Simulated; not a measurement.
# Si (Fd-3m): C_Si, q = 0, part 2 of 2

One charge state (0) of a substitutional impurity in Si (Fd-3m), run in a cell of 64 host atoms with 1 Si taken out and 1 C put in.

Plane-wave PAW DFT, PBE; relaxation and single points of a defect supercell.

So far: The structure; Relaxation, PBE.

## Step 3: Single point

Level of this step: plane-wave PAW DFT, PBE; single point of a neutral defect supercell on the structure relaxed with PBE.

The relaxed structure is kept and the sampling changed to a 2×2×2 shifted mesh. This run also reports how far each state near the gap is spread, and the spin density at the nuclei.

The sampling is now a 2×2×2 shifted mesh.

q0_M2.point/input.yaml reads:

```yaml
crystal:
  checkpoint: "../q0_M2.relax_smeared.run"
  host: checkpoint
basis:
  ecutwfc: 420
  xc_grid: 2
hamiltonian:
  xc: pbe
kpoints:
  mp_grid: { grid: [2, 2, 2], shift: [0.5, 0.5, 0.5] }
magnetization:
  spin_polarized: true
  initial_magnetization: 2
  spin_locking: { lock_magnetization: hard }
scf:
  occupations: { method: fermi_dirac, width: 0.01 }
  max_iter: 60
output:
  forces: true
  eigenvalues: true
  charged_corrections:
    epsilon: 12.98
    static_epsilon: 12.98
    defect_position: [0.5, 0.5, 0.5]
  eigenstates: { localisation: true }
  populations: true
  efg: {}
  band_densities: [{ bands: [v1, v1] }, { bands: [c1, c1] }]
  write_density: true
  write_potential: true
  volumetric_format: npy
checkpoint:
  read: "../q0_M2.relax_smeared.run"
  write: "../q0_M2.point.run"
  compress: false
  write_wavefunctions: false
  write_every: 100000
```

The run is started by

```console
$ dft run input.yaml --threads 4 --pin off --max-ram 8478MiB --backend cpu --events-out ev --progress --plain --runs-dir out
```

Numbers of over 12 decimals in the logs are rounded to 6 here.

The log of the run:

```text
[...]
crystal.checkpoint: the structure is that of <dir>, a `relax` run, at its step 7: its result, under pbe at a charge of 0 e; 64 atoms read, 0 with a starting moment; crystal.structure_sha256 for this input is
[...]
Crystal: 64 atoms, lattice volume = 1309.210 Å³
Basis set: ecut = 420 eV, 25677 PW (Γ), exchange–correlation on 150×150×150 points (8 copies of the dense FFT grid, shifted against one another)
Bands: 193, of which v1, the nominal top of the filled ones, is band 128 counted from 1 (127 counted from 0)
Symmetry: 1 space group operations
[...]
k-points: 4 of 8 (time reversal used)
[...]
Starting moments: Σ|m| = 2 μB on 64 of 64 sites; this step starts from the density that it was given
[...]
iter 1 solved again at ethr=7.30e-5 eV; its pass at ethr=3.10e-3 eV (dr2=1.87e-1 eV) is discarded
[...]
SCF iter   8: F=-40304.180713 eV  HF=-40304.180713 eV  |F-HF|=1.82e-10  |Δ(HF+E_count)|=   1.31e-7  Δρ=3.61e-7 (↑3.61e-7 ↓3.59e-7)  dr2=1.71e-8  dr2_m=1.19e-10  M=2.000 μB ∫|m|=2.000 μB  ethr=3.91e-11  ⟨swp⟩=17.0  Hψ=11956  notcnv=0
SCF 1 converged in 8 iterations: F = -40304.180713 eV  dr2 = 1.71e-8
[...]
SCF converged after 8 iterations
Stability checked in part: among states of this total moment the steps that led to this state did not find it unstable. No probe was made; neither looks for a lower state of another moment (fixed_total_moment; see scf.lower_state_search)
Magnetization: 2.0000 μB (129.0000 up, 127.0000 down)
Absolute magnetization: 2.0004 μB (∫|ρ↑−ρ↓|, with the PAW one-centre terms)
[...]
Per-site moments (μB) at R_I (Å): [(0.011097, 0.976215), (0.00945098, 0.974896), (0.0098903, 0.974851), [... 61 left out ...]
Free energy (F): -40304.180713 eV
[...]
Internal energy: -40304.172644 eV  (E = F + TS)
E sigma→0 (E₀):  -40304.176679 eV
Entropy (-TS):   -0.008070 eV (-0.126 meV/atom)
Fermi energy:    6.205606 (↑ 6.790989, ↓ 5.657578) eV
[...]
--- Forces (eV/Å), atoms counted from 1 ---
  atom   1  Si     0.05563297    -0.05507847    -0.05506066
  atom   2  Si     0.11201709    -0.05060337    -0.05096727
  [... 13 atoms left out ...]
  atom  16  Si     0.01423241     0.10474278    -0.01441551
  [... 6 atoms left out ...]
  atom  23  Si     0.01712331    -0.01702641     0.10714845
  [... 10 atoms left out ...]
  atom  34  Si     0.01834108    -0.06382400    -0.06307073
  [... 3 atoms left out ...]
  atom  38  Si    -0.09203235     0.09187930     0.09149999
  [... 5 atoms left out ...]
  atom  44  Si     0.06325894    -0.06343291    -0.01779750
  [... 6 atoms left out ...]
  atom  51  Si     0.06306609    -0.01817219    -0.06283445
  [... 5 atoms left out ...]
  atom  57  C      0.05811561    -0.05906427    -0.06293306
  [... 1 atom left out ...]
  atom  59  Si     0.07916709    -0.08097228    -0.00677259
  atom  60  Si     0.07824630    -0.00617411    -0.08058829
  atom  61  Si    -0.10419351    -0.01364323    -0.01374592
  [... 3 atoms left out ...]
  max |Σ_I F_I| component: 5.19e-6 eV/Å
--- PAW observables at the nuclei: V_zz in 10²¹ V/m², potentials from the cell's mean, atoms counted from 1 ---
  [... 30 lines on atoms farther from the defect left out ...]
  atom  16  Si V_zz =    +0.709197   η = 0.5783   by run symmetry: allowed
            electrostatic potential = -1357.349347 V   contact ρ = 12811.062298 e/Å³   contact ρ_s (e/Å³): all electrons +0.327172, valence +0.326698
  [... 12 lines on atoms farther from the defect left out ...]
  atom  23  Si V_zz =    +0.719325   η = 0.5703   by run symmetry: allowed
[...]
atom  34  Si V_zz =    +0.642271   η = 0.7436   by run symmetry: allowed
[...]
atom  38  Si V_zz =    +1.099708   η = 0.0025   by run symmetry: allowed
[...]
atom  44  Si V_zz =    +0.641459   η = 0.7433   by run symmetry: allowed
[...]
atom  51  Si V_zz =    +0.640893   η = 0.7459   by run symmetry: allowed
[...]
atom  57  C  V_zz =    +0.099741   η = 0.0298   by run symmetry: allowed
[...]
atom  59  Si V_zz =    -0.368946   η = 0.9080   by run symmetry: allowed
[...]
atom  60  Si V_zz =    -0.366884   η = 0.9085   by run symmetry: allowed
[...]
atom  61  Si V_zz =    +0.707064   η = 0.5812   by run symmetry: allowed
[...]
--- Band table (eV; the first three rows and the last of 8) ---
[...]
[... further k-points left out ...]
--- Löwdin populations: 64 sites ---
  site symbol       q [e]    m [muB]
     0     Si      3.9679     0.0266
     1     Si      3.9601     0.0209
  [... 13 atoms left out ...]
    15     Si      3.7227     0.0461
  [... 6 atoms left out ...]
    22     Si      3.7229     0.0461
  [... 10 atoms left out ...]
    33     Si      3.9696     0.0211
  [... 3 atoms left out ...]
    37     Si      3.7285     0.0350
  [... 5 atoms left out ...]
    43     Si      3.9696     0.0211
  [... 6 atoms left out ...]
    50     Si      3.9696     0.0211
  [... 5 atoms left out ...]
    56      C      4.7632     0.0683
  [... 1 atom left out ...]
    58     Si      3.9705     0.0271
    59     Si      3.9705     0.0270
    60     Si      3.7226     0.0461
  [... 3 atoms left out ...]
  spilling = 0.009647 (of n_electrons = 256.000000)
--- Band densities, each state counted as filled ---
  window                                       electrons  max residual (eV)  cut levels
  bands: [v1, v1]                    1.000000 + 1.000000             7.8e-6           2
  bands: [c1, c1]                    1.000000 + 1.000000             4.7e-4           0
```

Elapsed: 3.1 min, on 4 threads of Arm Neoverse V1, shared host; peak memory 5.1 GiB; 12 min of CPU time.

Reading the cycles: dr2 is the Hartree energy of the density residual (eV), the measure of convergence; HF is the Harris–Foulkes estimate of the energy, which meets the free energy F at convergence.

Under PBE at a 2×2×2 shifted mesh the largest force component on this structure is 0.11 eV/Å, so it isn't at rest in these settings.

States next to the filling edge at the first k-point, on the run's own zero (eigenstates.tsv). The participation number counts the atoms that a state is spread over, of 64; bands count from 0.

```
spin  band  energy (eV)  occupation  participation  largest share on  share
down   121        4.876        1.00           55.0              Si45   0.02
down   122        4.947        1.00           54.7              Si29   0.03
down   123        5.154        1.00           52.6               Si1   0.04
down   124        5.195        1.00           51.3               Si1   0.04
down   125        5.276        1.00           54.0              Si45   0.03
down   126        5.642        0.83           61.0               Si7   0.02
down   127        5.729        0.00           61.1              Si25   0.02
down   128        6.820        0.00           51.9              Si16   0.03
down   129        6.876        0.00           62.2              Si38   0.03
down   130        6.891        0.00           61.6              Si28   0.02
down   131        7.199        0.00           55.3               Si5   0.04
  up   123        5.127        1.00           52.2               Si1   0.04
  up   124        5.156        1.00           51.4               Si1   0.04
  up   125        5.240        1.00           53.9              Si45   0.03
  up   126        5.617        1.00           61.0               Si7   0.02
  up   127        5.681        1.00           61.2              Si25   0.02
  up   128        6.753        0.98           49.7              Si16   0.04
  up   129        6.843        0.01           61.9              Si38   0.03
  up   130        6.860        0.00           61.3              Si28   0.02
  up   131        7.154        0.00           56.1               Si5   0.03
  up   132        7.273        0.00           62.1               Si9   0.02
  up   133        7.285        0.00           62.0               Si9   0.02
```

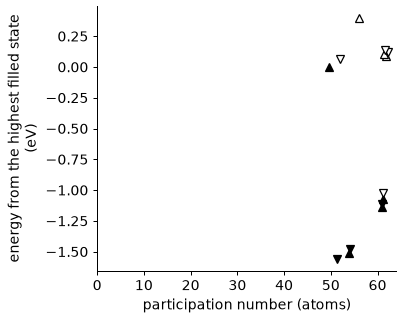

States next to the filling edge at the first k-point: energy against spread. Filled marks are occupied, open marks empty; triangles up and down are the spins.

Valence electrons by atom (Löwdin), nearest atoms first, with the excess over far atoms of the same element, which can also hold differences between inequivalent host sites (the log counts sites from 0):

```
atom  distance from the centre (Å)  electrons  excess
 C57                          0.02      4.763       -
Si38                          2.03      3.729  -0.233
Si61                          2.03      3.723  -0.239
Si16                          2.03      3.723  -0.239
Si23                          2.04      3.723  -0.238
Si44                          3.76      3.970   0.008
Si51                          3.76      3.970   0.008
Si34                          3.76      3.970   0.008
```

The atoms' spheres hold 0.76 of the 2 μB, none over 0.04 μB.

Isotropic hyperfine couplings from the contact spin densities (Fermi contact term with core polarisation, no dipolar part), the largest:

```
atom  isotope  distance from the centre (Å)  contact spin density (e/Å³)  A (MHz)
 C57      13C                          0.02                        0.905     75.4
Si17     29Si                          7.72                        0.588    -38.7
Si33     29Si                          7.73                        0.588    -38.7
 Si9     29Si                          7.72                        0.588    -38.7
Si23     29Si                          2.04                        0.328    -21.6
Si16     29Si                          2.03                        0.327    -21.5
Si61     29Si                          2.03                        0.327    -21.5
Si38     29Si                          2.03                        0.206    -13.5
Si63     29Si                          5.91                        0.184    -12.1
Si15     29Si                          5.91                        0.184    -12.1
```

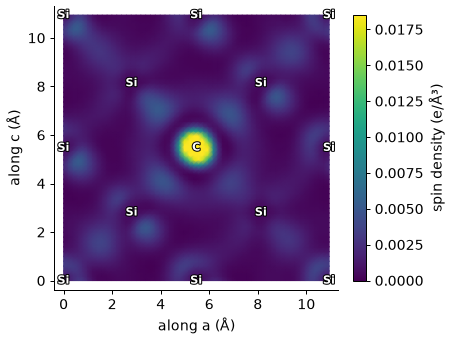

Spin density in the ac plane at fractional y = 0.500, through the centre, with atoms of Si and C within 0.45 Å of it.

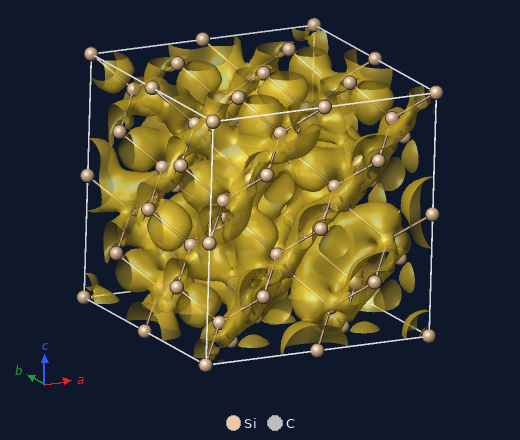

Surface of spin density = 0.0015 e/Å³, which holds about 70 % of the integral of its size. Bonds to atoms that aren't drawn are left out.

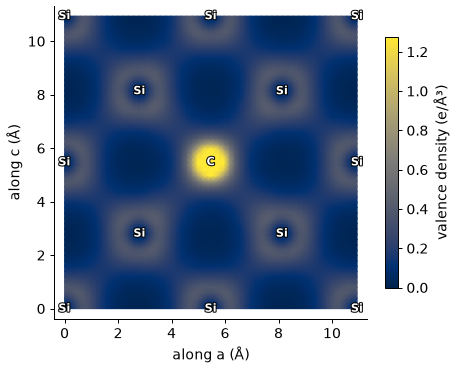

Valence density in the ac plane at fractional y = 0.500, through the centre, with atoms of Si and C within 0.45 Å of it. It is the smooth field of the valence electrons, not physical close to the nuclei.

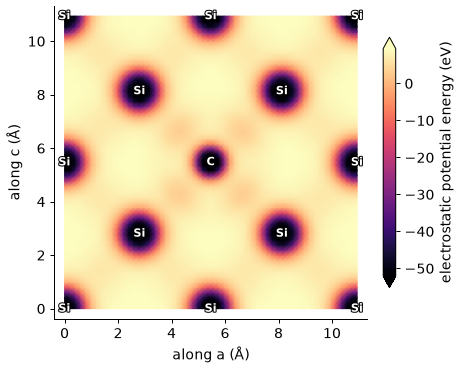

Electrostatic potential energy in the ac plane at fractional y = 0.500, through the centre, with atoms of Si and C within 0.45 Å of it. With pseudopotentials it is smooth inside the atoms' cores, unlike the true potential.

From the caveats of place-levels on the PBE run of this state at a 2×2×2 shifted mesh, each cut to its opening words:

- charge 0 (2 μB): its moments are held at its close (magnetization.spin_locking), by a field of 0.567 eV a Bohr magneton, and its energy and levels are of the state that this [...]

## Step 4: Results

```yaml
charge: 0
total_moment: 2.00 μB, locked in the input
energy_over_the_lowest_state_of_this_charge_uncorrected: 1.11 eV
energy_gained_in_the_first_finished_relaxation_of_this_state_as_set_up: 2.76 eV, from the randomly displaced start
largest_displacement_from_the_ideal_sites: 0.34 Å
neighbours_of_c57: Si 2.03, Si 2.03, Si 2.03, Si 2.05, Si 3.77, Si 3.77, Si 3.77, Si 3.77, Si 3.77, Si 3.77, Si 3.77, Si 3.77, Si 3.77, Si 3.77 Å
move_of_c57_off_its_site: 0.01 Å
states_at_the_filling_edge: filled in part
```

What this shows: At charge 0 the cell relaxes by 2.76 eV from its start (a figure that depends in part on that start) in its first finished relaxation; after the last one (PBE) atoms stand up to 0.34 Å from the ideal sites. place-levels (PBE) holds charge 0 at 0 μB (lowest) and 2 μB (1.11 eV over the lowest). Another run of this charge, with another spin or start, lies 1.11 eV lower under PBE at a 2×2×2 shifted mesh, so this is not the ground state. The energy fell by 2.757 eV from the randomly displaced start; against the sites as typed, Si61 ends farthest off, by 0.34 Å, once the mean shift is taken out. Under PBE at a 2×2×2 shifted mesh, some levels at the filling edge are filled in part, under a smearing of 0.01 eV. Under PBE the spin or a carrier reads as spread out; as far as it is, those hyperfine couplings shrink as the cell grows and aren't those of a centre alone. Limits: PBE makes the gap too small and tends to spread out bound carriers; force components of up to 0.11 eV/Å remain in a run at the final settings.

[Logs are printed without paths, hosts, clocks, repeated set-up lines and the standing remarks that a program may print on its own settings, such as how far it seeks lower states.]

[Hosts, paths, dates, database ids (printed as entryN), source tags and the programs' standing remarks are cut or masked in the printed files.]

[A defect's name tells the site on which it was built; relaxed atoms can leave that site.]

[For some hosts the program warned that the k-mesh of the response run may be too coarse for force constants and the static dielectric constant; such warnings are not shown here.]
